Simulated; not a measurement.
## ESR parameters of NiH2O2

Aim: the g tensor that the resonance of NiH2O2 should show and the anisotropy of its spins, with the hyperfine coupling at the magnetic ion.

Calculated with an electronic-structure code; DFT, PBE+U, plane-wave PAW, PAW set soft_2, collinear spin, scalar-relativistic.

### 1. Set-up

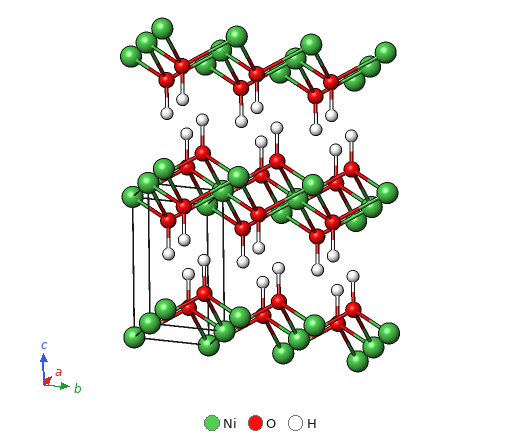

The cell as given, slightly off an axis (nickel green, oxygen red, hydrogen white). 2×3×2 cells are drawn. Bonds to atoms that aren't drawn are left out. Some periodic images of atoms are drawn too.

Coordinates:

```cif
data_structure
_symmetry_space_group_name_H-M 'P 1'
_symmetry_Int_Tables_number 1
_cell_length_a 3.1268
_cell_length_b 3.1268
_cell_length_c 4.6060
_cell_angle_alpha 90.000
_cell_angle_beta 90.000
_cell_angle_gamma 120.000
_cell_volume 39.00
loop_
_atom_site_label
_atom_site_type_symbol
_atom_site_fract_x
_atom_site_fract_y
_atom_site_fract_z
_atom_site_occupancy
Ni1 Ni 0.00000 0.00000 0.00000 1
O2 O 0.66667 0.33333 0.78470 1
O3 O 0.33333 0.66667 0.21530 1
H4 H 0.66667 0.33333 0.54630 1
H5 H 0.33333 0.66667 0.45370 1
```

The structure is an entry of the Crystallography Open Database.

The primitive cell that is run holds one Ni ion, whose images are parallel to it.

### 2. Ground state and spin-orbit pass

One collinear run gives the spin density, also at the nuclei; a second pass then couples the two spin channels by spin-orbit coupling for several directions of the moment, which gives orbital moments and direction energies. U = 5 eV on Ni is meant to offset the tendency of semilocal functionals to spread the spin.

The input, input.yaml:

```yaml
crystal:
  lattice:
    - [3.1268, 0.0, 0.0]
    - [-1.5634, 2.7078882326, 0.0]
    - [0.0, 0.0, 4.606]
  atoms:
    - { symbol: Ni, position: [0.0, 0.0, 0.0], spin: 2.0 }
    - { symbol: O, position: [0.6666666667, 0.3333333333, 0.7847] }
    - { symbol: O, position: [0.3333333333, 0.6666666667, 0.2153] }
    - { symbol: H, position: [0.6666666667, 0.3333333333, 0.5463] }
    - { symbol: H, position: [0.3333333333, 0.6666666667, 0.4537] }
magnetization:
  spin_polarized: true
kpoints:
  mp_grid: { grid: [7, 7, 4] }
scf:
  lower_state_search: "off"
  occupations: { method: fermi_dirac, width: 0.01 }
hamiltonian:
  xc: pbe
  hubbard: [{ species: Ni, l: d, u_eff: 5 }]
output:
  efg:
    contact_densities: true
    quadrupole_moments_barn: { Ni: 0.162, O: -0.02558, H: 0.00285783 }
  forces: true
  eigenstates:
    nscf_kmesh: { grid: [7, 7, 4] }
    top_band: c29
    magnetocrystalline_anisotropy:
      directions:
# [... lines on directions and stored grids left out ...]
```

The run is started by

```bash
$ dft run input.yaml --threads 2 --pin off --max-ram 5120MiB --backend cpu --events-out ev --progress --plain --runs-dir out
```

Numbers of over 12 decimals in the logs are rounded to 6 here.

What it wrote:

```text
[...]
Engine: dft, x86_64-unknown-linux-gnu
Pseudopotentials: kind: paw
Pseudopotential: Ni, paw, valence charge 18, recommended cutoff 420 eV (normal), Ni.paw
Pseudopotential: O, paw, valence charge 6, recommended cutoff 420 eV (normal), O.paw
Pseudopotential: H, paw, valence charge 1, recommended cutoff 420 eV (normal), H.paw
Functional definition: PBE
  parameter kappa = 0.804
  parameter beta = 0.066725
  exchange = pbe_x(kappa = kappa, mu = beta*pi^2/3)
  correlation = pbe_c(beta = beta)
Crystal: 5 atoms, lattice volume = 38.999 Å³
Basis set: ecut = 420 eV, 759 PW (Γ), exchange–correlation on 48×48×64 points (8 copies of the dense FFT grid, shifted against one another)
Bands: 22, of which v1, the nominal top of the filled ones, is band 16 counted from 1 (15 counted from 0)
Symmetry: 12 space group operations
Space group: P-3m1 (ITA 164), of the structure as read, at distance tolerance 3.4e-5 Å
Magnetic group: BNS 164.85 (UNI 1315), of the structure as read, at distance tolerance 3.4e-5 Å
k-points: 28 of 196
Non-local potential: Ni, projectors of the file, l = 0: 3, l = 1: 2, l = 2: 3, l = 3: 1
Non-local potential: O, projectors of the file, l = 0: 2, l = 1: 2, l = 2: 1
Non-local potential: H, projectors of the file, l = 0: 2, l = 1: 1
PAW form: soft (Blöchl's): semilocal exchange-correlation on the pseudo side does not see the compensation charge
PAW one-centre angular grid: Ni, 590 points (default); XC on 64 Gauss nodes
PAW one-centre angular grid: O, 110 points (default); XC on 64 Gauss nodes
PAW one-centre angular grid: H, 110 points (default); XC on 64 Gauss nodes
Initial density: superposition of atomic densities (chi_scale 0.1, normalization cell, long waves kept (reshape's long-wave potential 0.14 eV rms))
Starting moments: Σ|m| = 2 μB on 1 of 5 sites
Initial wavefunctions: pseudopotential atomic-orbital guess
Functional: x = pbe(κ = 0.804, μ = 0.219515), c = pbe(β = 0.066725)
SCF iter   1: F=—  HF=-7012.559692 eV  |F-HF|=—  |Δ(HF+E_count)|=         —  Δρ=3.58e-1 (↑9.46e-2 ↓3.58e-1)  dr2=6.34e1  dr2_m=6.91e0  M=0.287 μB ∫|m|=0.291 μB  β_m=0.30  ethr=3.10e-3  ⟨swp⟩=4.9  Hψ=5137  notcnv=0
preconditioner: auto → none  [insulator: Δε(μ)=0.038 eV  Ē_g=16.169 eV  σ=0.010 eV  W_gap=0.69  n_scr=8 (ndim 8)  ℏωp=29.1 eV  f_vac=0.003  D(μ)=3.71/eV (n_scr^D=42)  ε∞_Penn≈4.2]
SCF iter   2: F=—  HF=-7008.868653 eV  |F-HF|=—  |Δ(HF+E_count)|=    3.69e0  Δρ=2.78e-1 (↑1.58e-1 ↓2.78e-1)  dr2=5.69e1  dr2_m=1.64e0  M=2.592 μB ∫|m|=3.032 μB  β_m=0.30  ethr=3.10e-3  ⟨swp⟩=4.0  Hψ=3571  notcnv=0  defer=74
SCF iter   3: F=—  HF=-7002.573104 eV  |F-HF|=—  |Δ(HF+E_count)|=    6.30e0  Δρ=6.72e-2 (↑4.33e-2 ↓6.72e-2)  dr2=1.01e0  dr2_m=6.90e-1  M=2.000 μB ∫|m|=2.012 μB  β_m=0.30  ethr=3.10e-3  ⟨swp⟩=3.6  Hψ=3363  notcnv=0  defer=62
Mixer restart at iter 3: flushing history
spin-set hold released at iteration 3 (the charge has settled, or the pull on large starting moments outlasts its swing): the magnetisation degrees of freedom join the quasi-Newton model from the next iteration; the mixer history was flushed
SCF iter   4: F=—  HF=-7003.164618 eV  |F-HF|=—  |Δ(HF+E_count)|=   5.92e-1  Δρ=4.50e-2 (↑2.97e-2 ↓4.50e-2)  dr2=2.34e-1  dr2_m=2.79e-1  M=2.000 μB ∫|m|=2.016 μB  β_m=0.53  ethr=3.10e-3  ⟨swp⟩=2.1  Hψ=1941  notcnv=0  defer=77
SCF iter   5: F=—  HF=-7004.144988 eV  |F-HF|=—  |Δ(HF+E_count)|=   9.80e-1  Δρ=2.06e-2 (↑1.26e-2 ↓2.06e-2)  dr2=2.81e-1  dr2_m=1.67e-2  M=2.000 μB ∫|m|=2.018 μB  β_m=0.49  ethr=7.31e-4  ⟨swp⟩=2.6  Hψ=2836  notcnv=0  defer=74
SCF iter   6: F=—  HF=-7004.152962 eV  |F-HF|=—  |Δ(HF+E_count)|=   7.97e-3  Δρ=1.25e-2 (↑3.56e-3 ↓1.25e-2)  dr2=7.32e-2  dr2_m=7.97e-3  M=2.000 μB ∫|m|=2.024 μB  β_m=0.46  ethr=7.31e-4  ⟨swp⟩=3.3  Hψ=2634  notcnv=0  defer=76
SCF iter   7: F=—  HF=-7004.147436 eV  |F-HF|=—  |Δ(HF+E_count)|=   5.53e-3  Δρ=3.82e-3 (↑2.67e-3 ↓3.82e-3)  dr2=4.63e-3  dr2_m=2.41e-3  M=2.000 μB ∫|m|=2.023 μB  β_m=0.54  ethr=2.29e-4  ⟨swp⟩=2.6  Hψ=2134  notcnv=0  defer=76
SCF iter   8: F=—  HF=-7004.148892 eV  |F-HF|=—  |Δ(HF+E_count)|=   1.46e-3  Δρ=2.01e-3 (↑4.35e-4 ↓2.01e-3)  dr2=8.09e-4  dr2_m=5.12e-4  M=2.000 μB ∫|m|=2.023 μB  β_m=0.59  ethr=1.45e-5  ⟨swp⟩=2.5  Hψ=2211  notcnv=0  defer=76
SCF iter   9: F=—  HF=-7004.149259 eV  |F-HF|=—  |Δ(HF+E_count)|=   3.67e-4  Δρ=5.76e-4 (↑2.31e-4 ↓5.76e-4)  dr2=1.52e-5  dr2_m=4.97e-5  M=2.000 μB ∫|m|=2.022 μB  β_m=0.80  ethr=2.53e-6  ⟨swp⟩=2.0  Hψ=1835  notcnv=0  defer=76
SCF iter  10: F=—  HF=-7004.149370 eV  |F-HF|=—  |Δ(HF+E_count)|=   1.10e-4  Δρ=3.37e-4 (↑3.92e-5 ↓3.37e-4)  dr2=2.67e-5  dr2_m=1.00e-5  M=2.000 μB ∫|m|=2.021 μB  β_m=0.90  ethr=4.76e-8  ⟨swp⟩=2.2  Hψ=2288  notcnv=0  defer=76
SCF iter  11: F=—  HF=-7004.149386 eV  |F-HF|=—  |Δ(HF+E_count)|=   1.59e-5  Δρ=9.65e-5 (↑3.41e-5 ↓9.65e-5)  dr2=1.78e-6  dr2_m=8.79e-7  M=2.000 μB ∫|m|=2.021 μB  β_m=0.95  ethr=4.76e-8  ⟨swp⟩=2.2  Hψ=1986  notcnv=0  defer=76
SCF iter  12: F=—  HF=-7004.149389 eV  |F-HF|=—  |Δ(HF+E_count)|=   3.21e-6  Δρ=1.90e-5 (↑1.12e-5 ↓1.90e-5)  dr2=1.25e-7  dr2_m=5.23e-8  M=2.000 μB ∫|m|=2.021 μB  β_m=0.93  ethr=5.58e-9  ⟨swp⟩=2.0  Hψ=1992  notcnv=0  defer=76
SCF iter  13: F=-7004.149389 eV  HF=-7004.149389 eV  |F-HF|=8.37e-9  |Δ(HF+E_count)|=   8.12e-9  Δρ=4.42e-6 (↑3.32e-6 ↓4.42e-6)  dr2=1.24e-8  dr2_m=3.67e-9  M=2.000 μB ∫|m|=2.021 μB  ethr=3.13e-10  ⟨swp⟩=12.7  Hψ=8503  notcnv=0
SCF 1 converged in 13 iterations: F = -7004.149389 eV  dr2 = 1.24e-8
  greatest PAW one-centre occupation: 1.002 electrons in one spin orbital (limit 2), on the Ni atom at site 0 (counted from 0), in its partial waves of l = 1
NSCF: frozen V_eff on 28 k-points
Magnetocrystalline anisotropy: 0 of 28 k-points coupled
Magnetocrystalline anisotropy: 28 of 28 k-points coupled
SCF converged after 13 iterations
Magnetization: 2.0000 μB (17.0000 up, 15.0000 down)
Absolute magnetization: 2.0197 μB (∫|ρ↑−ρ↓|, with the PAW one-centre terms)
Spin contamination: 0.0019 ħ² per cell (⟨S²⟩ above its minimum at these occupations)
Per-site moments (μB) at R_I (Å): [(1.691758, 0.849627), (0.064382, 0.452954), (0.064382, 0.452954), (0.00168084, 0.452954), (0.00168084, 0.452954)]
Free energy (F): -7004.149389 eV
Harris-Foulkes:  -7004.149389 eV  (|F-HF|=8.37e-9)
Internal energy: -7004.149389 eV  (E = F + TS)
E sigma→0 (E₀):  -7004.149389 eV
Fermi energy:    7.860477 eV
[...]
--- Forces (eV/Å), atoms counted from 1 ---
  atom   1  Ni    -0.00000000    -0.00000000     0.00000000
  atom   2  O      0.00000000    -0.00000000    -4.27381278
  atom   3  O     -0.00000000     0.00000000     4.27381278
  atom   4  H      0.00000000     0.00000000     3.73271967
  atom   5  H      0.00000000    -0.00000000    -3.73271967
  max |Σ_I F_I| component: 4.44e-16 eV/Å
--- PAW observables at the nuclei: V_zz in 10²¹ V/m², potentials from the cell's mean, atoms counted from 1 ---
  atom   1  Ni V_zz =    -0.132368   η = 0.0000   by run symmetry: allowed   C_q = -0.5185 MHz
            electrostatic potential = -3565.176477 V   contact ρ = 130388.590600 e/Å³   contact ρ_s (e/Å³): all electrons -2.289674, valence +2.799195
  atom   2  O  V_zz =   +13.396059   η = 0.0000   by run symmetry: allowed   C_q = -8.2858 MHz
            electrostatic potential = -621.116413 V   contact ρ = 2156.886311 e/Å³   contact ρ_s (e/Å³): all electrons +1.507296, valence +1.647523
  atom   3  O  V_zz =   +13.396059   η = 0.0000   by run symmetry: allowed   C_q = -8.2858 MHz
            electrostatic potential = -621.116413 V   contact ρ = 2156.886311 e/Å³   contact ρ_s (e/Å³): all electrons +1.507296, valence +1.647523
  atom   4  H  V_zz =    +1.528534   η = 0.0000   by run symmetry: allowed   C_q = +0.1056 MHz
            electrostatic potential = -38.648869 V   contact ρ = 2.501745 e/Å³   contact ρ_s (e/Å³): all electrons +0.006512, valence +0.006426
  atom   5  H  V_zz =    +1.528534   η = 0.0000   by run symmetry: allowed   C_q = +0.1056 MHz
            electrostatic potential = -38.648869 V   contact ρ = 2.501745 e/Å³   contact ρ_s (e/Å³): all electrons +0.006512, valence +0.006426
--- Band table (eV; the first three rows and the last of 56) ---
[...]
Occupation matrices written to <dir>
```

Wall time 17 s (2 threads of AMD EPYC 9R45, shared host); peak memory 0.45 GiB; 32 s of CPU time.

The cell carries 2.00 μB, S = 1 on each ion. Ni (atom 1) has 6 O at 2.06 Å round it and 1.69 μB in its sphere.

Energies and orbital moments by direction:

| direction | energy (meV) | orbital moment (μB) | on atom 1 (μB) |
| --- | --- | --- | --- |
| [1 0 0] | 0.0000 | 0.1385 | 0.1404 |
| [0 1 0] | 0.0000 | 0.1385 | 0.1404 |
| [0 0 1] | 0.0542 | 0.1460 | 0.1507 |
| [1 1 0] | 0.0000 | 0.1385 | 0.1404 |
| [1 0 1] | 0.0272 | 0.1423 | 0.1456 |
| [0 1 1] | 0.0272 | 0.1423 | 0.1456 |
| [1 1 1] | 0.0181 | 0.1410 | 0.1439 |

With g(n) = 2.0023 + L(n)/S, L and S summed over the cell's ions (S = 1), fitted to a symmetric tensor and averaged over the point group, the principal values are:

```csv
g,axis x,axis y,axis z
2.1408,1.00,0.00,0.00
2.1408,0.00,1.00,0.00
2.1484,0.00,0.00,1.00
```

The direction energies per ion, fitted to a tensor and divided by S(S − 1/2), give D = +0.874 cm⁻¹ (+26.2 GHz).

Contact couplings, A_iso = (4μ₀/3h) μB g_N μN ρ_s(0)/2S, with the ion's S:

```csv
atom,nucleus,atoms with this value,A_iso (MHz)
1,⁶¹Ni,1,67.8
2,¹⁷O,2,-67.6
4,¹H,2,2.2
```

The ion's own value rests on core polarisation and comes out too small in this program at this level.

### 3. The ladder

No level is known beforehand to be right for these quantities, so the functional, U and numerical settings are varied. All functionals run on PAW datasets made for PBE.

Times are on 2 threads of AMD EPYC 9R45, shared host.

```csv
run,mesh,time,moment (μB),g₁,g₂,g₃,D (MHz),A_iso ⁶¹Ni (MHz),A_iso ¹⁷O (MHz)
PBE+U Ni 5 eV,7×7×4,17 s,2.00,2.1408,2.1408,2.1484,26203,67.8,-67.6
PBE,7×7×4,16 s,2.00,2.1233,2.1233,2.1263,49272,70.5,-84.5
LDA,7×7×4,5.7 s,2.00,2.1607,2.1607,2.1633,61898,67.4,-86.4
PBE+U Ni 3 eV,7×7×4,17 s,2.00,2.1336,2.1336,2.1399,29867,69.0,-74.5
"PBE+U Ni 5 eV, finer mesh",9×9×5,19 s,2.00,2.1408,2.1409,2.1484,26111,67.8,-67.6
```

### 4. What came out

```json
{
 "spin": "S = 1 on Ni (as for Ni²⁺ d⁸), 6 O at 2.06 Å",
 "g": "⊥ 2.1408, ∥ 2.1484",
 "D": "+0.874 cm⁻¹ (+26.2 GHz)",
 "A_iso on Ni, atom 1": "67.8 MHz (⁶¹Ni)",
 "A_iso on O, atom 2": "-67.6 MHz (¹⁷O)",
 "A_iso on H, atom 4": "2.2 MHz (¹H), unsettled: 1.3 to 2.4 over the runs"
}
```

As a paramagnet of local spins, NiH2O2 has S = 1 on each ion and g = ⊥ 2.1408, ∥ 2.1484, with D = +0.874 cm⁻¹ (+26.2 GHz) (PBE+U Ni 5 eV); the run puts the contact coupling on Ni at 68 MHz. The shift is positive: in a shell more than half full the orbital moment adds to the spin. D > 0: the spin prefers the plane across the main axis. The mean g shift is +0.122 at U = 0 eV, +0.133 at U = 3 eV and +0.141 at U = 5 eV. The run with finer mesh moves g by less than 0.0001. Over the levels the principal g values move by up to 0.0374. Over the levels whose D holds up it spans +0.874 cm⁻¹ (+26.2 GHz) to +2.06 cm⁻¹ (+61.9 GHz). Forces of up to 4.3 eV/Å remain on the given positions, so the site's shape, and with it g and the couplings, may be off. Orbital moments are counted in the atomic spheres alone, and such calculations usually give late ions like this one too small a g shift. The contact coupling of a d ion comes from core polarisation, which the runs underestimate, at times by more than half, by the functional and perhaps by the program's treatment of the core; the orbital part of the hyperfine coupling isn't included. The parallel pattern is a device, not a claim about the crystal's order. In it the couplings also hold the fields sent by neighbouring ions, which cancel in part in other patterns, so they aren't those of a dilute ion. In a concentrated magnet the direction energies also hold anisotropic exchange, and the dipolar anisotropy, which can be as large as this, is left out, so the crystal's easy axis can differ.

[Logs are printed without paths, hosts, clocks, repeated set-up lines and the standing remarks that a program may print on its own settings, such as how far it seeks lower states.]

[Hosts, paths, dates, database ids (printed as entryN), source tags and the programs' standing remarks are cut or masked in the printed files.]

[A later check with an all-electron program, on Mn²⁺ in one crystal, gave about the same coupling, so for Mn the shortfall against experiment is probably not the program's treatment of the core; other ions were not checked so.]
